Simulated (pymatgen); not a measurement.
# X-ray and neutron powder patterns of PbSO₃

PbSO₃, orthorhombic, space group Pnma (No. 62); a = 8.054 Å, b = 5.570 Å and c = 6.907 Å (computed by DFT). Both patterns were computed from this one structure by kinematic theory, for Cu Kα radiation (1.5418 Å) and neutrons of 1.622 Å (nuclear scattering alone). The axis d doesn’t depend on the wavelength, so lines of the same planes stand at the same place.

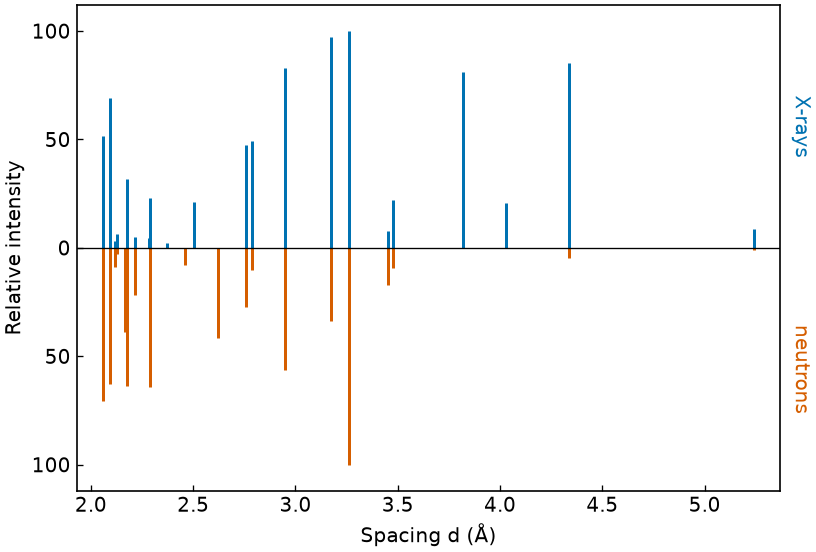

(210), at d = 3.264 Å, is the strongest line with both in the range shown. (220) goes from 23 % with X-rays to 64 % with neutrons. (011) goes from 85 % with X-rays to 5 % with neutrons. X-rays scatter from electrons, so Pb with 82 of them outweighs O with 8, and the atoms' scattering falls off towards small d. Neutrons scatter from nuclei, without such a fall-off, and with scattering lengths that have nothing to do with the number of electrons: 9.4 fm for Pb, 2.8 fm for S and 5.8 fm for O. Both patterns are scaled to their strongest line in the range shown; lines under about 2 % are missing. The structure is taken as given: this run doesn't tell whether it is the form that the compound takes at room conditions.

Run times and hardware (pymatgen, PbSO3), all on 1 thread of Arm Neoverse N1, shared host:

| run | wall time |
| --- | --- |
| X-ray powder pattern | 2.1 s |
| neutron powder pattern | 2.1 s |
